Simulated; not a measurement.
**CHB (singlet): RKS PBE0, RPA-PBE over a scan of the distance B1–C2, 6-31G**

Aim: run CHB (singlet) with these functionals over a scan of the distance B1–C2, and hold them against the top wave-function level at the same points.

The runs use an electronic-structure code, Gaussian basis; 6-31G, all electrons in the functionals, frozen cores in the correlation of double hybrids and RPA.

Plan: RKS PBE0, RPA-PBE, at 1.158 Å; 1.315 Å; 1.464 Å; 1.650 Å; 1.810 Å; 1.995 Å; 2.370 Å; 2.738 Å; 3.285 Å; 4.024 Å; 4.948 Å.

41 further runs of the same task are left out: 13 for a known fault of the program, 20 that didn't finish, 8 set aside as unsound or not needed.

## 1. The geometry

The geometry derives from a PBE0/def2-TZVP stationary point (not a proven minimum). One bond is set to the value named and the two fragments are kept rigid.

3 atoms, charge 0, spin multiplicity 1.

Atoms are counted from 1 here; the program's logs count them from 0.

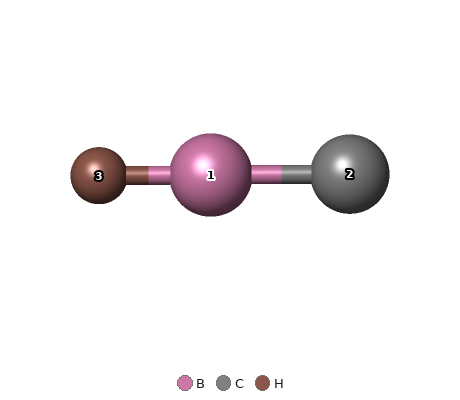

The geometry (boron pink, carbon grey, hydrogen brown); atoms are numbered from 1 in the order of the file.

No dispersion term is added.

The geometry shown and the zero of energy belong to the point 1.464 Å. The yardstick, FCI, and other wave-function levels (R restricted, U unrestricted, valence and pair active spaces) come from earlier runs.

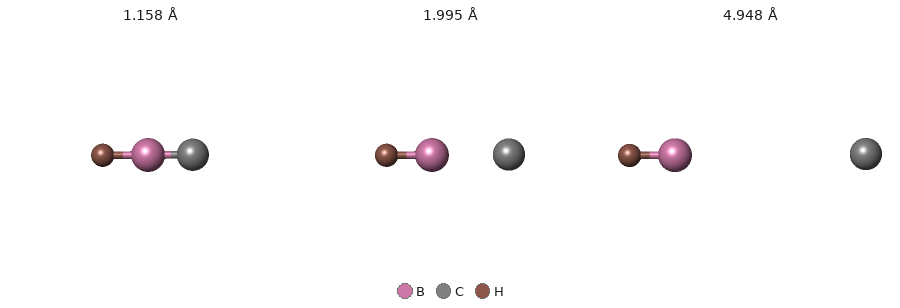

Three points of the scan; sticks are drawn by distance.

## 2. RKS PBE0, 1.158 Å

Contents of in.yaml:

```yaml
crystal:
  periodic: [false, false, false]
  atoms:
    - {symbol: B, position_ang: [0.000000, 0.000000, -0.006379]}
    - {symbol: C, position_ang: [0.000000, 0.000000, -1.164379]}
    - {symbol: H, position_ang: [0.000000, 0.000000, 1.170757]}
basis:
  gaussian: {orbitals: 6-31G}
hamiltonian: {xc: {name: PBE0}}
```

The run is started by

```console
dft run in.yaml --threads 1 --pin off --events-out ev --progress --plain --max-ram 2393MiB
```

Log:

```text
Functional definition: PBE0
  name "PBE0"
  cite "Adamo & Barone, J. Chem. Phys. 110, 6158 (1999) doi:10.1063/1.478522"
  cite "Perdew, Burke & Ernzerhof, Phys. Rev. Lett. 77, 3865 (1996) doi:10.1103/PhysRevLett.77.3865"
  parent pbe
  parameter a = 0.25
  parameter kappa = 0.804
  parameter beta = 0.06672455060314922
  exchange = (1 - a)*pbe_x(kappa = kappa, mu = beta*pi^2/3) + a*exact_x
  correlation = pbe_c(beta = beta)
285 factors; integrals over basis functions are off by at most 1.9e-4 eV
mean field evaluation 1: about -1714.1235 eV, gradient 2.1e1 eV
mean field evaluation 2: about -1714.0119 eV, gradient 2.2e1 eV
mean field evaluation 4: about -1715.7600 eV, gradient 2.8e-1 eV
mean field evaluation 8: about -1715.7585 eV, gradient 7.4e-3 eV
mean field evaluation 16: about -1715.8009 eV, gradient 1.9e0 eV
mean field evaluation 32: about -1715.7603 eV, gradient 1.7e-2 eV
mean field -1715.92307074 eV, -63.0590097553 hartree, gradient 1.7e-5 eV, S^2 0.000000; 5 other end points of the search recorded, 0 dependent functions left out
reference -1715.92308460 eV, -63.0590102646 hartree; 6, 6 occupied and 14, 14 virtual orbitals, 285 factors
Total energy: -1715.92308460 eV, -63.0590102646 hartree
```

It took 0.57 s on 1 thread of Arm Neoverse V1, shared host.

## 3. RKS PBE0, 1.315 Å

Contents of in.yaml:

```yaml
crystal:
  periodic: [false, false, false]
  atoms:
    - {symbol: B, position_ang: [0.000000, 0.000000, 0.045955]}
    - {symbol: C, position_ang: [0.000000, 0.000000, -1.269045]}
    - {symbol: H, position_ang: [0.000000, 0.000000, 1.223091]}
basis:
  gaussian: {orbitals: 6-31G}
hamiltonian: {xc: {name: PBE0}}
```

Same command.

Log:

```text
Functional definition: PBE0
  name "PBE0"
  cite "Adamo & Barone, J. Chem. Phys. 110, 6158 (1999) doi:10.1063/1.478522"
  cite "Perdew, Burke & Ernzerhof, Phys. Rev. Lett. 77, 3865 (1996) doi:10.1103/PhysRevLett.77.3865"
  parent pbe
  parameter a = 0.25
  parameter kappa = 0.804
  parameter beta = 0.06672455060314922
  exchange = (1 - a)*pbe_x(kappa = kappa, mu = beta*pi^2/3) + a*exact_x
  correlation = pbe_c(beta = beta)
285 factors; integrals over basis functions are off by at most 2.0e-4 eV
mean field evaluation 1: about -1717.2208 eV, gradient 1.9e1 eV
mean field evaluation 2: about -1716.8243 eV, gradient 2.2e1 eV
mean field evaluation 4: about -1718.3407 eV, gradient 3.4e-1 eV
mean field evaluation 8: about -1718.3372 eV, gradient 9.9e-4 eV
mean field evaluation 16: about -1718.3372 eV, gradient 3.2e-6 eV
mean field -1718.33715192 eV, -63.1477256025 hartree, gradient 2.7e-6 eV, S^2 0.000000; 1 other end points of the search recorded, 0 dependent functions left out
reference -1718.33716657 eV, -63.1477261408 hartree; 6, 6 occupied and 14, 14 virtual orbitals, 285 factors
Total energy: -1718.33716657 eV, -63.1477261408 hartree
```

Run time: 0.3 s. Hardware: 1 thread of Arm Neoverse V1, shared host.

## 4. RKS PBE0, 1.464 Å

Contents of in.yaml:

```yaml
crystal:
  periodic: [false, false, false]
  atoms:
    - {symbol: B, position_ang: [0.000000, 0.000000, 0.095674]}
    - {symbol: C, position_ang: [0.000000, 0.000000, -1.368483]}
    - {symbol: H, position_ang: [0.000000, 0.000000, 1.272810]}
basis:
  gaussian: {orbitals: 6-31G}
hamiltonian: {xc: {name: PBE0}}
```

Launched as before.

Log:

```text
Functional definition: PBE0
  name "PBE0"
  cite "Adamo & Barone, J. Chem. Phys. 110, 6158 (1999) doi:10.1063/1.478522"
  cite "Perdew, Burke & Ernzerhof, Phys. Rev. Lett. 77, 3865 (1996) doi:10.1103/PhysRevLett.77.3865"
  parent pbe
  parameter a = 0.25
  parameter kappa = 0.804
  parameter beta = 0.06672455060314922
  exchange = (1 - a)*pbe_x(kappa = kappa, mu = beta*pi^2/3) + a*exact_x
  correlation = pbe_c(beta = beta)
285 factors; integrals over basis functions are off by at most 2.2e-4 eV
mean field evaluation 1: about -1718.0677 eV, gradient 1.7e1 eV
mean field evaluation 2: about -1716.8911 eV, gradient 2.5e1 eV
mean field evaluation 4: about -1719.0418 eV, gradient 3.8e-1 eV
mean field evaluation 8: about -1719.0382 eV, gradient 1.2e-3 eV
mean field -1719.03820343 eV, -63.1734887701 hartree, gradient 5.2e-5 eV, S^2 0.000000; 0 other end points of the search recorded, 0 dependent functions left out
reference -1719.03821811 eV, -63.1734893097 hartree; 6, 6 occupied and 14, 14 virtual orbitals, 285 factors
Total energy: -1719.03821811 eV, -63.1734893097 hartree
```

Wall time 0.27 s (1 thread of Arm Neoverse V1, shared host).

## 5. RKS PBE0, 1.650 Å

Contents of in.yaml:

```yaml
crystal:
  periodic: [false, false, false]
  atoms:
    - {symbol: B, position_ang: [0.000000, 0.000000, 0.157621]}
    - {symbol: C, position_ang: [0.000000, 0.000000, -1.492379]}
    - {symbol: H, position_ang: [0.000000, 0.000000, 1.334757]}
basis:
  gaussian: {orbitals: 6-31G}
hamiltonian: {xc: {name: PBE0}}
```

Launched as before.

Log:

```text
Functional definition: PBE0
  name "PBE0"
  cite "Adamo & Barone, J. Chem. Phys. 110, 6158 (1999) doi:10.1063/1.478522"
  cite "Perdew, Burke & Ernzerhof, Phys. Rev. Lett. 77, 3865 (1996) doi:10.1103/PhysRevLett.77.3865"
  parent pbe
  parameter a = 0.25
  parameter kappa = 0.804
  parameter beta = 0.06672455060314922
  exchange = (1 - a)*pbe_x(kappa = kappa, mu = beta*pi^2/3) + a*exact_x
  correlation = pbe_c(beta = beta)
285 factors; integrals over basis functions are off by at most 2.4e-4 eV
mean field evaluation 1: about -1717.7498 eV, gradient 1.6e1 eV
mean field evaluation 2: about -1714.9377 eV, gradient 3.2e1 eV
mean field evaluation 4: about -1718.6820 eV, gradient 4.1e-1 eV
mean field evaluation 8: about -1718.6789 eV, gradient 2.3e-3 eV
mean field -1718.67894271 eV, -63.1602861820 hartree, gradient 4.3e-6 eV, S^2 0.000000; 0 other end points of the search recorded, 0 dependent functions left out
reference -1718.67895751 eV, -63.1602867259 hartree; 6, 6 occupied and 14, 14 virtual orbitals, 285 factors
Total energy: -1718.67895751 eV, -63.1602867259 hartree
```

It took 0.27 s on 1 thread of Arm Neoverse V1, shared host.

From 1.464 Å: +0.359 eV.

## 6. RKS PBE0, 1.810 Å

Contents of in.yaml:

```yaml
crystal:
  periodic: [false, false, false]
  atoms:
    - {symbol: B, position_ang: [0.000000, 0.000000, 0.210955]}
    - {symbol: C, position_ang: [0.000000, 0.000000, -1.599045]}
    - {symbol: H, position_ang: [0.000000, 0.000000, 1.388091]}
basis:
  gaussian: {orbitals: 6-31G}
hamiltonian: {xc: {name: PBE0}}
```

Launched as before.

Log:

```text
Functional definition: PBE0
  name "PBE0"
  cite "Adamo & Barone, J. Chem. Phys. 110, 6158 (1999) doi:10.1063/1.478522"
  cite "Perdew, Burke & Ernzerhof, Phys. Rev. Lett. 77, 3865 (1996) doi:10.1103/PhysRevLett.77.3865"
  parent pbe
  parameter a = 0.25
  parameter kappa = 0.804
  parameter beta = 0.06672455060314922
  exchange = (1 - a)*pbe_x(kappa = kappa, mu = beta*pi^2/3) + a*exact_x
  correlation = pbe_c(beta = beta)
285 factors; integrals over basis functions are off by at most 2.5e-4 eV
mean field evaluation 1: about -1716.9517 eV, gradient 1.6e1 eV
mean field evaluation 2: about -1711.7211 eV, gradient 3.9e1 eV
mean field evaluation 4: about -1717.9290 eV, gradient 3.6e-1 eV
mean field evaluation 8: about -1717.9260 eV, gradient 7.0e-2 eV
mean field -1717.92604164 eV, -63.1326175781 hartree, gradient 2.6e-5 eV, S^2 0.000000; 0 other end points of the search recorded, 0 dependent functions left out
reference -1717.92605655 eV, -63.1326181260 hartree; 6, 6 occupied and 14, 14 virtual orbitals, 285 factors
Total energy: -1717.92605655 eV, -63.1326181260 hartree
```

Run time: 0.27 s. Hardware: 1 thread of Arm Neoverse V1, shared host.

From 1.464 Å: +1.112 eV.

## 7. RKS PBE0, 1.995 Å

Contents of in.yaml:

```yaml
crystal:
  periodic: [false, false, false]
  atoms:
    - {symbol: B, position_ang: [0.000000, 0.000000, 0.272621]}
    - {symbol: C, position_ang: [0.000000, 0.000000, -1.722379]}
    - {symbol: H, position_ang: [0.000000, 0.000000, 1.449757]}
basis:
  gaussian: {orbitals: 6-31G}
hamiltonian: {xc: {name: PBE0}}
```

Same command.

Log:

```text
Functional definition: PBE0
  name "PBE0"
  cite "Adamo & Barone, J. Chem. Phys. 110, 6158 (1999) doi:10.1063/1.478522"
  cite "Perdew, Burke & Ernzerhof, Phys. Rev. Lett. 77, 3865 (1996) doi:10.1103/PhysRevLett.77.3865"
  parent pbe
  parameter a = 0.25
  parameter kappa = 0.804
  parameter beta = 0.06672455060314922
  exchange = (1 - a)*pbe_x(kappa = kappa, mu = beta*pi^2/3) + a*exact_x
  correlation = pbe_c(beta = beta)
285 factors; integrals over basis functions are off by at most 2.5e-4 eV
mean field evaluation 1: about -1715.8364 eV, gradient 1.7e1 eV
mean field evaluation 2: about -1706.2739 eV, gradient 4.8e1 eV
mean field evaluation 4: about -1716.9271 eV, gradient 4.7e-1 eV
mean field evaluation 8: about -1716.9241 eV, gradient 3.5e-2 eV
mean field -1716.92415110 eV, -63.0957987800 hartree, gradient 3.3e-5 eV, S^2 0.000000; 0 other end points of the search recorded, 0 dependent functions left out
reference -1716.92416619 eV, -63.0957993346 hartree; 6, 6 occupied and 14, 14 virtual orbitals, 285 factors
Total energy: -1716.92416619 eV, -63.0957993346 hartree
```

Run time: 0.27 s. Hardware: 1 thread of Arm Neoverse V1, shared host.

From 1.464 Å: +2.114 eV.

## 8. RKS PBE0, 2.370 Å

Contents of in.yaml:

```yaml
crystal:
  periodic: [false, false, false]
  atoms:
    - {symbol: B, position_ang: [0.000000, 0.000000, 0.397621]}
    - {symbol: C, position_ang: [0.000000, 0.000000, -1.972379]}
    - {symbol: H, position_ang: [0.000000, 0.000000, 1.574757]}
basis:
  gaussian: {orbitals: 6-31G}
hamiltonian: {xc: {name: PBE0}}
```

Same command.

Log:

```text
Functional definition: PBE0
  name "PBE0"
  cite "Adamo & Barone, J. Chem. Phys. 110, 6158 (1999) doi:10.1063/1.478522"
  cite "Perdew, Burke & Ernzerhof, Phys. Rev. Lett. 77, 3865 (1996) doi:10.1103/PhysRevLett.77.3865"
  parent pbe
  parameter a = 0.25
  parameter kappa = 0.804
  parameter beta = 0.06672455060314922
  exchange = (1 - a)*pbe_x(kappa = kappa, mu = beta*pi^2/3) + a*exact_x
  correlation = pbe_c(beta = beta)
285 factors; integrals over basis functions are off by at most 2.5e-4 eV
mean field evaluation 1: about -1713.7617 eV, gradient 1.7e1 eV
mean field evaluation 2: about -1693.0665 eV, gradient 5.8e1 eV
mean field evaluation 4: about -1714.9532 eV, gradient 5.9e0 eV
mean field evaluation 8: about -1715.0910 eV, gradient 2.9e-1 eV
mean field evaluation 16: about -1715.0913 eV, gradient 7.9e-5 eV
mean field -1715.09134310 eV, -63.0284443284 hartree, gradient 7.9e-5 eV, S^2 0.000000; 0 other end points of the search recorded, 0 dependent functions left out
reference -1715.09135888 eV, -63.0284449082 hartree; 6, 6 occupied and 14, 14 virtual orbitals, 285 factors
Total energy: -1715.09135888 eV, -63.0284449082 hartree
```

It took 0.27 s on 1 thread of Arm Neoverse V1, shared host.

From 1.464 Å: +3.947 eV.

## 9. RKS PBE0, 2.738 Å

Contents of in.yaml:

```yaml
crystal:
  periodic: [false, false, false]
  atoms:
    - {symbol: B, position_ang: [0.000000, 0.000000, 0.520288]}
    - {symbol: C, position_ang: [0.000000, 0.000000, -2.217712]}
    - {symbol: H, position_ang: [0.000000, 0.000000, 1.697424]}
basis:
  gaussian: {orbitals: 6-31G}
hamiltonian: {xc: {name: PBE0}}
```

The command is unchanged.

Log:

```text
Functional definition: PBE0
  name "PBE0"
  cite "Adamo & Barone, J. Chem. Phys. 110, 6158 (1999) doi:10.1063/1.478522"
  cite "Perdew, Burke & Ernzerhof, Phys. Rev. Lett. 77, 3865 (1996) doi:10.1103/PhysRevLett.77.3865"
  parent pbe
  parameter a = 0.25
  parameter kappa = 0.804
  parameter beta = 0.06672455060314922
  exchange = (1 - a)*pbe_x(kappa = kappa, mu = beta*pi^2/3) + a*exact_x
  correlation = pbe_c(beta = beta)
285 factors; integrals over basis functions are off by at most 2.5e-4 eV
mean field evaluation 1: about -1712.7431 eV, gradient 1.5e1 eV
mean field evaluation 2: about -1685.3372 eV, gradient 5.7e1 eV
mean field evaluation 4: about -1713.5996 eV, gradient 7.7e0 eV
mean field evaluation 8: about -1713.8971 eV, gradient 7.6e-2 eV
mean field evaluation 16: about -1713.8972 eV, gradient 2.6e-6 eV
mean field -1713.89717388 eV, -62.9845594189 hartree, gradient 2.6e-6 eV, S^2 0.000000; 0 other end points of the search recorded, 0 dependent functions left out
reference -1713.89719069 eV, -62.9845600365 hartree; 6, 6 occupied and 14, 14 virtual orbitals, 285 factors
Total energy: -1713.89719069 eV, -62.9845600365 hartree
```

Wall time 0.3 s (1 thread of Arm Neoverse V1, shared host).

From 1.464 Å: +5.141 eV.

## 10. RKS PBE0, 3.285 Å

Contents of in.yaml:

```yaml
crystal:
  periodic: [false, false, false]
  atoms:
    - {symbol: B, position_ang: [0.000000, 0.000000, 0.702621]}
    - {symbol: C, position_ang: [0.000000, 0.000000, -2.582379]}
    - {symbol: H, position_ang: [0.000000, 0.000000, 1.879757]}
basis:
  gaussian: {orbitals: 6-31G}
hamiltonian: {xc: {name: PBE0}}
```

Same command.

Log:

```text
Functional definition: PBE0
  name "PBE0"
  cite "Adamo & Barone, J. Chem. Phys. 110, 6158 (1999) doi:10.1063/1.478522"
  cite "Perdew, Burke & Ernzerhof, Phys. Rev. Lett. 77, 3865 (1996) doi:10.1103/PhysRevLett.77.3865"
  parent pbe
  parameter a = 0.25
  parameter kappa = 0.804
  parameter beta = 0.06672455060314922
  exchange = (1 - a)*pbe_x(kappa = kappa, mu = beta*pi^2/3) + a*exact_x
  correlation = pbe_c(beta = beta)
285 factors; integrals over basis functions are off by at most 2.6e-4 eV
mean field evaluation 1: about -1712.7618 eV, gradient 8.2e0 eV
mean field evaluation 2: about -1693.9334 eV, gradient 5.6e1 eV
mean field evaluation 4: about -1713.1514 eV, gradient 4.5e-1 eV
mean field evaluation 8: about -1713.1465 eV, gradient 1.5e-2 eV
mean field evaluation 16: about -1713.0965 eV, gradient 5.4e-1 eV
mean field -1713.14654662 eV, -62.9569743758 hartree, gradient 3.0e-5 eV, S^2 0.000000; 1 other end points of the search recorded, 0 dependent functions left out
reference -1713.14656356 eV, -62.9569749984 hartree; 6, 6 occupied and 14, 14 virtual orbitals, 285 factors
Total energy: -1713.14656356 eV, -62.9569749984 hartree
```

Run time: 0.33 s. Hardware: 1 thread of Arm Neoverse V1, shared host.

From 1.464 Å: +5.892 eV.

## 11. RKS PBE0, 4.024 Å

Contents of in.yaml:

```yaml
crystal:
  periodic: [false, false, false]
  atoms:
    - {symbol: B, position_ang: [0.000000, 0.000000, 0.948955]}
    - {symbol: C, position_ang: [0.000000, 0.000000, -3.075045]}
    - {symbol: H, position_ang: [0.000000, 0.000000, 2.126091]}
basis:
  gaussian: {orbitals: 6-31G}
hamiltonian: {xc: {name: PBE0}}
```

Launched as before.

Log:

```text
Functional definition: PBE0
  name "PBE0"
  cite "Adamo & Barone, J. Chem. Phys. 110, 6158 (1999) doi:10.1063/1.478522"
  cite "Perdew, Burke & Ernzerhof, Phys. Rev. Lett. 77, 3865 (1996) doi:10.1103/PhysRevLett.77.3865"
  parent pbe
  parameter a = 0.25
  parameter kappa = 0.804
  parameter beta = 0.06672455060314922
  exchange = (1 - a)*pbe_x(kappa = kappa, mu = beta*pi^2/3) + a*exact_x
  correlation = pbe_c(beta = beta)
285 factors; integrals over basis functions are off by at most 2.6e-4 eV
mean field evaluation 1: about -1712.7959 eV, gradient 4.8e0 eV
mean field evaluation 2: about -1712.8810 eV, gradient 1.4e0 eV
mean field evaluation 4: about -1712.8812 eV, gradient 2.5e-1 eV
mean field evaluation 8: about -1712.8815 eV, gradient 1.3e-3 eV
mean field evaluation 16: about -1712.8815 eV, gradient 4.3e-6 eV
mean field -1712.88151414 eV, -62.9472346117 hartree, gradient 4.2e-6 eV, S^2 0.000000; 1 other end points of the search recorded, 0 dependent functions left out
reference -1712.88153269 eV, -62.9472352936 hartree; 6, 6 occupied and 14, 14 virtual orbitals, 285 factors
Total energy: -1712.88153269 eV, -62.9472352936 hartree
```

Run time: 0.4 s. Hardware: 1 thread of Arm Neoverse V1, shared host.

From 1.464 Å: +6.157 eV.

## 12. RKS PBE0, 4.948 Å

Contents of in.yaml:

```yaml
crystal:
  periodic: [false, false, false]
  atoms:
    - {symbol: B, position_ang: [0.000000, 0.000000, 1.256955]}
    - {symbol: C, position_ang: [0.000000, 0.000000, -3.691045]}
    - {symbol: H, position_ang: [0.000000, 0.000000, 2.434091]}
basis:
  gaussian: {orbitals: 6-31G}
hamiltonian: {xc: {name: PBE0}}
```

Launched as before.

Log (excerpt; [...] marks lines left out):

```text
Functional definition: PBE0
  name "PBE0"
  cite "Adamo & Barone, J. Chem. Phys. 110, 6158 (1999) doi:10.1063/1.478522"
  cite "Perdew, Burke & Ernzerhof, Phys. Rev. Lett. 77, 3865 (1996) doi:10.1103/PhysRevLett.77.3865"
  parent pbe
[...]
285 factors; integrals over basis functions are off by at most 2.6e-4 eV
[...]
mean field -1712.80701768 eV, -62.9444969173 hartree, gradient 2.5e-6 eV, S^2 0.000000; 4 other end points of the search recorded, 0 dependent functions left out
reference -1712.80703820 eV, -62.9444976714 hartree; 6, 6 occupied and 14, 14 virtual orbitals, 285 factors
Total energy: -1712.80703820 eV, -62.9444976714 hartree
```

It took 0.94 s on 1 thread of Arm Neoverse V1, shared host.

From 1.464 Å: +6.231 eV.

## 13. RPA-PBE, 1.158 Å

Contents of in.yaml:

```yaml
crystal:
  periodic: [false, false, false]
  atoms:
    - {symbol: B, position_ang: [0.000000, 0.000000, -0.006379]}
    - {symbol: C, position_ang: [0.000000, 0.000000, -1.164379]}
    - {symbol: H, position_ang: [0.000000, 0.000000, 1.170757]}
basis:
  gaussian: {orbitals: 6-31G}
magnetization: {spin_polarized: true, initial_magnetization: 0}
hamiltonian: {xc: {name: PBE}}
correlation: {method: rpa, electrons: outside_noble_gas}
```

The command is unchanged.

Log (excerpt; [...] marks lines left out):

```text
Functional definition: PBE
  name "PBE"
  cite "Perdew, Burke & Ernzerhof, Phys. Rev. Lett. 77, 3865 (1996) doi:10.1103/PhysRevLett.77.3865"
  parent pbe
[...]
285 factors; integrals over basis functions are off by at most 1.9e-4 eV
[...]
mean field -1717.31580238 eV, -63.1101916988 hartree, gradient 1.2e-6 eV, S^2 1.004149; 20 other end points of the search recorded, 0 dependent functions left out
2 core orbitals not correlated: weight in the atoms' cores, before any rotation towards them, 1.000 or more for the frozen orbitals, at most 0.000 for the correlated occupied ones
reference -1709.24090314 eV, -62.8134446252 hartree; 4, 4 occupied and 14, 14 virtual orbitals, 285 factors
Total energy: -1714.49244765 eV, -63.0064353264 hartree
```

Wall time 4 s (1 thread of Arm Neoverse V1, shared host).

From the report: ⟨S²⟩ of the determinant 1.004 (pure singlet: 0.00). The determinant is far from a pure spin state, so its energy mixes those of several spin states (harmless only where they are near-degenerate, as at dissociation).

## 14. RPA-PBE, 1.315 Å

Contents of in.yaml:

```yaml
crystal:
  periodic: [false, false, false]
  atoms:
    - {symbol: B, position_ang: [0.000000, 0.000000, 0.045955]}
    - {symbol: C, position_ang: [0.000000, 0.000000, -1.269045]}
    - {symbol: H, position_ang: [0.000000, 0.000000, 1.223091]}
basis:
  gaussian: {orbitals: 6-31G}
magnetization: {spin_polarized: true, initial_magnetization: 0}
hamiltonian: {xc: {name: PBE}}
correlation: {method: rpa, electrons: outside_noble_gas}
```

Same command.

Log (excerpt; [...] marks lines left out):

```text
Functional definition: PBE
  name "PBE"
  cite "Perdew, Burke & Ernzerhof, Phys. Rev. Lett. 77, 3865 (1996) doi:10.1103/PhysRevLett.77.3865"
  parent pbe
[...]
285 factors; integrals over basis functions are off by at most 2.0e-4 eV
[...]
mean field -1719.19932928 eV, -63.1794100360 hartree, gradient 7.7e-7 eV, S^2 0.983080; 24 other end points of the search recorded, 0 dependent functions left out
2 core orbitals not correlated: weight in the atoms' cores, before any rotation towards them, 1.000 or more for the frozen orbitals, at most 0.000 for the correlated occupied ones
reference -1710.78597029 eV, -62.8702247959 hartree; 4, 4 occupied and 14, 14 virtual orbitals, 285 factors
Total energy: -1716.53153678 eV, -63.0813704699 hartree
```

Wall time 13 s (1 thread of Arm Neoverse V1, shared host).

From the report: ⟨S²⟩ of the determinant 0.983 (pure singlet: 0.00). The determinant is far from a pure spin state, so its energy mixes those of several spin states (harmless only where they are near-degenerate, as at dissociation).

(Continued in part 2 of 2.)
